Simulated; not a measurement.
# Sn_Mg in MgO (Fm-3m): charge-transition levels and formation energies

Aim: at which Fermi levels does Sn_Mg in MgO (Fm-3m) change its charge? The model is a cell of 54 host atoms with 1 Mg taken out and 1 Sn put in.

Main program and level: unnamed code; place-levels on r2SCAN runs: charge-transition levels and formation energies with image-charge correction and potential alignment at the atomic sites; PAW set soft_1.

Experimental background.

“Electronic structure of alkaline earth and post-transition metal oxides” (2009, arxiv:0908.1581) quotes from earlier work for MgO, rocksalt (bulk crystal): band gap (literature experimental gap) 7.83 eV [Literature value based on experiment; other listed experimental values range from 7.7 to …].

## 1. Set-up

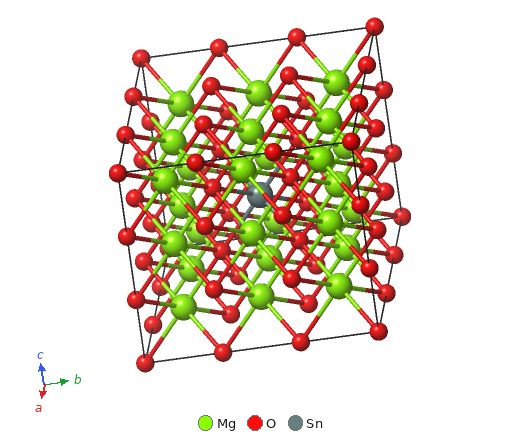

The cell as given, slightly off an axis (magnesium green, oxygen red, tin teal). Bonds to atoms that aren't drawn are left out. Some periodic images of atoms are drawn too.

The cell holds 54 atoms: 26 Mg, 27 O and 1 Sn. Its edges and angles: a = 8.925 Å, b = 8.925 Å, c = 8.925 Å, α = 60.0°, β = 60.0°, γ = 60.0°. It derives from MgO (space group Fm-3m). Nearest the centre at fractional (0.667, 0.667, 0.333): Sn51 at 0.00 Å, O28 at 2.10 Å, O44 at 2.10 Å, O32 at 2.10 Å, O34 at 2.10 Å, O46 at 2.10 Å, O50 at 2.10 Å, Mg9 at 2.98 Å.

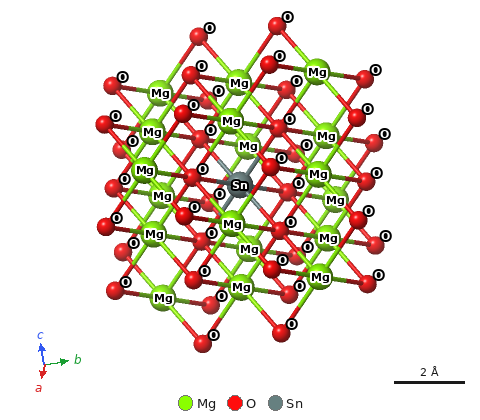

The atoms within 5 Å of the centre.

Known beforehand: the electronic dielectric constant, 3.24, and the static one, 10.37, from a response run on this crystal (DFPT, PBEsol) at that run's own cell.

The cell's shortest repeat is 8.9 Å.

## 2. What was run first

Levels follow from differences of total energies between charge states, each relaxed by itself.

Each atom starts 0.05 Å or so off its site in a random direction: a symmetric start keeps its symmetry, and would miss off-centre moves and Jahn–Teller distortions. Forces are taken at one point at (¼, ¼, ¼). The cell holds 1 electron more than the neutral one, with a uniform background that keeps it neutral on the whole. The electron count is odd, so at least one spin is unpaired; this run locks the moment at 1 μB.

The sampling was tested on the host first: at the k-points planned (1x1x1 shifted 0.25 0.25 0.25) its energy lies 0.020 eV an atom from the dense-mesh value, under the bound of 0.02 eV set for this test; that bounds the host's error, not the defect's.

One state's input; the others differ in charge, spin, start and seed, and in occupations where the table says so.

The input, qm1_M1.relax/input.yaml:

```yaml
crystal:
  lattice:
    - [0.0, 6.31124291, 6.31124291]
    - [6.31124291, 0.0, 6.31124291]
    - [6.31124291, 6.31124291, 0.0]
  atoms:
    - { symbol: Mg, position: [0.0, 0.0, 0.0] }
    - { symbol: O, position: [0.16666667, 0.16666667, 0.16666667] }
[... 6 atom lines left out ...]
    - { symbol: Mg, position: [0.0, 0.33333333, 0.33333333] }
[... 3 atom lines left out ...]
    - { symbol: Mg, position: [0.0, 0.66666667, 0.0] }
[... 1 atom line left out ...]
    - { symbol: Mg, position: [0.0, 0.66666667, 0.33333333] }
[... 5 atom lines left out ...]
    - { symbol: Mg, position: [0.33333333, 0.0, 0.33333333] }
[... 6 atom lines left out ...]
    - { symbol: O, position: [0.5, 0.5, 0.5] }
[... 1 atom line left out ...]
    - { symbol: O, position: [0.5, 0.5, 0.83333333] }
[... 1 atom line left out ...]
    - { symbol: O, position: [0.5, 0.83333333, 0.16666667] }
    - { symbol: Mg, position: [0.33333333, 0.66666667, 0.33333333] }
    - { symbol: O, position: [0.5, 0.83333333, 0.5] }
    - { symbol: Mg, position: [0.33333333, 0.66666667, 0.66666667] }
[... 1 atom line left out ...]
    - { symbol: Mg, position: [0.66666667, 0.0, 0.0] }
[... 1 atom line left out ...]
    - { symbol: Mg, position: [0.66666667, 0.0, 0.33333333] }
[... 4 atom lines left out ...]
    - { symbol: O, position: [0.83333333, 0.5, 0.16666667] }
    - { symbol: Mg, position: [0.66666667, 0.33333333, 0.33333333] }
    - { symbol: O, position: [0.83333333, 0.5, 0.5] }
    - { symbol: Mg, position: [0.66666667, 0.33333333, 0.66666667] }
[... 1 atom line left out ...]
    - { symbol: Mg, position: [0.66666667, 0.66666667, 0.0] }
    - { symbol: O, position: [0.83333333, 0.83333333, 0.16666667] }
    - { symbol: Sn, position: [0.66666667, 0.66666667, 0.33333333] }
[... 1 atom line left out ...]
    - { symbol: Mg, position: [0.66666667, 0.66666667, 0.66666667] }
    - { symbol: O, position: [0.83333333, 0.83333333, 0.83333333] }
  host:
    repeats: [3, 3, 3]
    atoms:
      - { symbol: Mg, position: [0.0, 0.0, 0.0] }
      - { symbol: O, position: [0.5, 0.5, 0.5] }
total_charge: -1
basis:
  ecutwfc: 500
  xc_grid: 2
hamiltonian:
  xc: r2scan
  pseudopotentials: { kind: paw, paw: { folder: soft_1 } }
kpoints:
  mp_grid: { grid: [1, 1, 1], shift: [0.25, 0.25, 0.25] }
magnetization:
  spin_polarized: true
  initial_magnetization: 1
  spin_locking: { lock_magnetization: hard }
scf:
  occupations: { method: fixed }
  max_iter: 100
output:
  forces: true
  charged_corrections:
    epsilon: 3.24
    static_epsilon: 10.37
    defect_position: [0.666667, 0.666667, 0.333333]
relax:
  f_tol: 0.02
  max_steps: 80
  random_displacement: { amplitude: 0.05, seed: 3787 }
checkpoint:
  write: "../qm1_M1.relax.run"
  compress: false
  write_wavefunctions: true
  write_every: 100000
```

Run with:

```sh
dft run input.yaml --threads 4 --pin off --max-ram 7536MiB --backend cpu --events-out ev --progress --plain --runs-dir out
```

Defect states can disperse in a cell of this size, so the energy is taken again at a 2×2×2 shifted mesh, on the relaxed structure.

The run of this state that the levels use, under r2SCAN:

The input, qm1_M1.point/input.yaml:

```yaml
crystal:
  checkpoint: "../qm1_M1.relax.run"
  host: checkpoint
total_charge: -1
basis:
  ecutwfc: 500
  xc_grid: 2
hamiltonian:
  xc: r2scan
  pseudopotentials: { kind: paw, paw: { folder: soft_1 } }
kpoints:
  mp_grid: { grid: [2, 2, 2], shift: [0.5, 0.5, 0.5] }
magnetization:
  spin_polarized: true
  initial_magnetization: 1
  spin_locking: { lock_magnetization: hard }
scf:
  occupations: { method: fermi_dirac, width: 0.01 }
  max_iter: 100
output:
  forces: true
  eigenvalues: true
  charged_corrections:
    epsilon: 3.24
    static_epsilon: 10.37
    defect_position: [0.666667, 0.666667, 0.333333]
  eigenstates: { localisation: true }
  populations: true
  efg: {}
checkpoint:
  read: "../qm1_M1.relax.run"
  write: "../qm1_M1.point.run"
  compress: false
  write_wavefunctions: false
  write_every: 100000
```

Relaxations under r2SCAN at one point at (¼, ¼, ¼); times on 4 threads of Arm Neoverse V1, shared host:

```
charge  moment (μB)  occupations    outcome  steps  largest displacement against the far atoms (Å)     time
    −1            1        fixed  converged      9                                            0.26  4.9 min
     0            0        fixed  converged      6                                            0.17     79 s
    +1            1        fixed  converged      6                                            0.07    3 min
    +2            0        fixed  converged      6                                            0.07     80 s
```

Single points under r2SCAN at a 2×2×2 shifted mesh; times on 4 threads of Arm Neoverse V1, shared host:

```
charge  moment (μB)  occupations    outcome     time
    −1            1  fermi-dirac  converged  2.9 min
     0            0  fermi-dirac  converged     71 s
    +1            1  fermi-dirac  converged  2.7 min
    +2            0  fermi-dirac  converged     69 s
```

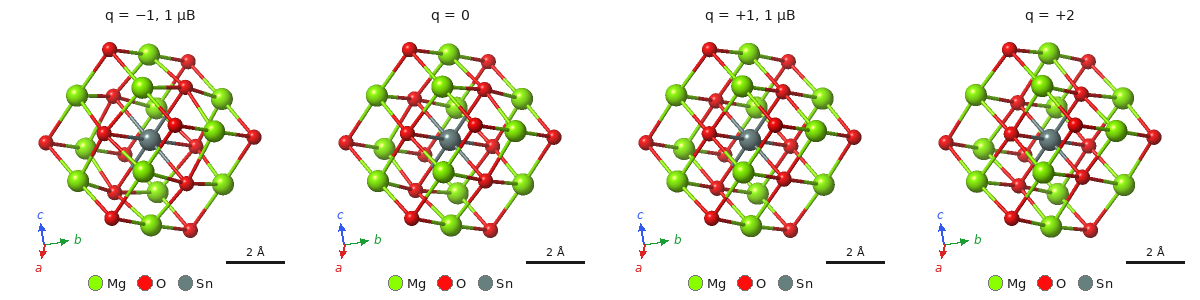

The structures near the centre after relaxation with r2SCAN, by charge.

Distances (Å) from Sn51 to the nearest atoms after relaxation with r2SCAN:

```
charge  moment (μB)      1.      2.      3.      4.      5.      6.
    −1            1  O 2.34  O 2.34  O 2.34  O 2.34  O 2.34  O 2.34
     0            0  O 2.28  O 2.28  O 2.28  O 2.28  O 2.28  O 2.28
    +1            1  O 2.17  O 2.18  O 2.18  O 2.18  O 2.18  O 2.18
    +2            0  O 2.06  O 2.06  O 2.06  O 2.06  O 2.06  O 2.06
```

## 3. place-levels, r2SCAN

A charged cell interacts with its images and the background, and its potential has another zero than the host's. place-levels removes the first by a point-charge model, screened by the static dielectric constant since the ions have relaxed around the charge, and the second by comparing potentials at atoms far from the defect.

The host is a run of the defect-free crystal in the same cutoffs, grids and k-points, so that basis and sampling errors cancel in part in the differences. The host is run in a cell of 2 atoms on a matching mesh. Its band edges are searched through the zone by a band path, so the gap is smaller than, or equal to, that on the mesh. Chemical potentials are energies per atom of Mg (hcp) and Sn (alpha-Sn (diamond)), run with the same functional and cutoff.

The input, levels.point.yaml:

```yaml
host:
  run: host.point.run
states: [qm1_M1.point.run, q0.point.run, qp1_M1.point.run, qp2.point.run]
geometry_from:
  qm1_M1.point.run: qm1_M1.relax.run
  q0.point.run: q0.relax.run
  qp1_M1.point.run: qp1_M1.relax.run
  qp2.point.run: qp2.relax.run
chemical_potentials:
  Mg:
    energy: -1926.407918
    dataset: "<sha256 of the dataset>"
  Sn:
    energy: -6038.703821
    dataset: <sha256 of the dataset>
epsilon: 3.24
static_epsilon: 10.37
vertical:
  - { from: qm1_M1.point.run, to: qm1_M1.point_neutral.run }
  - { from: qp1_M1.point.run, to: qp1_M1.point_neutral.run }
  - { from: qp2.point.run, to: qp2.point_neutral.run }
```

Run with:

```sh
dft place-levels levels.point.yaml -- --threads 4 --pin off --max-ram 7536MiB
```

Numbers of over 12 decimals in the logs are rounded to 6 here.

The log of the run:

```text
[... repeated set-up lines and file paths are left out, and long positions are rounded to six places ...]
(+2/+1) 3.822 eV above the valence edge, 1.856 eV under the conduction edge; not on the lower envelope
(+1/0) 3.716 eV above the valence edge, 1.962 eV under the conduction edge; not on the lower envelope
(0/-1) 6.183 eV above the valence edge (+6.566 eV without the band-filling correction), in the conduction band
(+2/0) 3.769 eV above the valence edge, 1.909 eV under the conduction edge: charges between them are lowest nowhere
formation energy of charge +2: -0.107 eV with the Fermi level at the valence edge
formation energy of charge +1: +3.715 eV with the Fermi level at the valence edge
formation energy of charge 0: +7.431 eV with the Fermi level at the valence edge
formation energy of charge -1: +13.614 eV with the Fermi level at the valence edge
vertical -1 to 0: no energy, since no alignment is typed
  the change from vertical[0].from (qm1_M1.point.run) to vertical[0].to (qm1_M1.point_neutral.run): by its potential at epsilon 3.24 it stands at 0.667 0.666 0.334, with an rms radius of about 1.7 Å (1.0 1.0 1.0 Å across the planes of the cell's vectors); [...]
vertical +1 to 0: no energy, since no alignment is typed
  the change from vertical[1].from (qp1_M1.point.run) to vertical[1].to (qp1_M1.point_neutral.run): by its potential at epsilon 3.24 it stands at 0.668 0.666 0.333, with an rms radius of about 2.2 Å (1.3 1.3 1.3 Å across the planes of the cell's vectors); [...]
vertical +2 to 0: no energy, since no alignment is typed
  the change from vertical[2].from (qp2.point.run) to vertical[2].to (qp2.point_neutral.run): by its potential at epsilon 3.24 it stands at 0.668 0.666 0.333, with an rms radius of about 2.7 Å (1.6 1.6 1.6 Å across the planes of the cell's vectors); [...]
  edges by r2scan, gap 5.678 eV; the host is sampled to repeats of 17.85 Å
  the defect's cells are sampled to repeats of 17.85 Å, like sampling
  charge +2: -71582.4811 eV with its correction of +1.788 eV, at epsilon 10.37, aligned at sites: +0.3897 eV, mean over 21 atomic sites at or beyond 4.46 Å from the defect at [0.6667, 0.6667, 0.3333], with -0.000000 for the charge's moments and without [...]
  charge +1: -71570.9748 eV with its correction of +0.652 eV, at epsilon 10.37, aligned at sites: +0.4002 eV, mean over 21 atomic sites at or beyond 4.46 Å from the defect at [0.6667, 0.6667, 0.3333], with +0.000000 for the charge's moments and without [...]
  charge 0: +0.000 eV for its dipole among its images, +0.000 omitted
  charge -1: -71545.3240 eV with its correction of -0.152 eV, at epsilon 10.37, aligned at sites: +0.4042 eV, mean over 21 atomic sites at or beyond 4.46 Å from the defect at [0.6667, 0.6667, 0.3333], with +0.000000 for the charge's moments and without [...]
  of states[3] (qp2.point.run): it parts from the run at its places by a charge that spreads by about 1.6 Å along one vector (1.3 Å or more is wide), by its potential at epsilon 3.24, taken for that of held ions (one typed too small widens it), where the cell [...]
  of states[2] (qp1_M1.point.run): its alignment with the host at atomic sites is doubtful: the cell is too small to show whether the defect's potential has decayed: take a larger one; stability_check_not_made
  of states[1] (q0.point.run): its alignment with the host at atomic sites is doubtful: the cell is too small to show whether the defect's potential has decayed: take a larger one
  of states[0] (qm1_M1.point.run): a band-filling correction moves a carrier to the host's band edge, which changes its energy by -0.383 eV; [...]
  of vertical[0].from (qm1_M1.point.run): stability_check_not_made
  of vertical[1].from (qp1_M1.point.run): stability_check_not_made
  of vertical[2].from (qp2.point.run): it parts from the run at its places by a charge that spreads by about 1.6 Å along one vector (1.3 Å or more is wide), by its potential at epsilon 3.24, taken for that of held ions (one typed too small widens it), where [...]
```

It took 0.46 s on 4 threads of Arm Neoverse V1, shared host.

Levels between the charges placed, in eV above the valence top:

```
        gap (eV)  (+2/+1)  (+1/0)  (0/−1)
r2SCAN      5.68     3.82    3.72    6.18
```

Corrections by state:

```
charge  moment (μB)  image terms and alignment (eV)  band filling (eV)  ε used  over the lowest of its charge, as the program ranks them, band filling apart (eV)
    +2          0.0                           1.788                  -   10.37                                                                              0.000
    +1          1.0                           0.652                  -   10.37                                                                              0.000
     0          0.0                           0.000                  -       -                                                                              0.000
    −1          1.0                          -0.152             -0.383   10.37                                                                              0.000
```

The charged structures listed were also run neutral, and place-levels reads from each pair, by the potential or the spins, how wide the charge is by which they differ; that can be the carrier of either run.

```
charge  rms radius (Å)  spread where it is widest against the cell (Å)  wide from (Å)  reading
    +2             2.7                                            1.58           1.26     wide
    +1             2.2                                            1.26           1.26   narrow
    −1             1.7                                            0.99           1.26   narrow
```

The neutral runs of these pairs need not share the spin of the lowest neutral state, and very wide values only mean spread over the cell.

From the program's caveats on the states, each cut to its opening words:

- charge +2: it parts from the run at its places by a charge that spreads by about 1.6 Å along one vector (1.3 Å or more is wide), by its potential at epsilon 3.24, taken [...]
- charge +2, +1 (1 μB), 0, −1 (1 μB): its alignment with the host at atomic sites is doubtful: the cell is too small to show whether the defect's potential has decayed: take a larger one
- charge +1 (1 μB), −1 (1 μB): flagged: stability check not made
- charge −1 (1 μB): a band-filling correction moves a carrier to the host's band edge, which changes its energy by -0.383 eV

The host's formation energy from the elements is -2.963 eV per atom; it sets how far the chemical potentials can move.

[end of part 1 of 2]

[Logs are printed without paths, hosts, clocks, repeated set-up lines and the standing remarks that a program may print on its own settings, such as how far it seeks lower states.]

[Hosts, paths, dates, database ids (printed as entryN), source tags and the programs' standing remarks are cut or masked in the printed files.]

[Where a table of states has a column of steps, it counts the stored structures, which are thinned; the runs took as many ionic steps or more.]

[A defect's name tells the site on which it was built; relaxed atoms can leave that site.]

[For some hosts the program warned that the k-mesh of the response run may be too coarse for force constants and the static dielectric constant; such warnings are not shown here.]
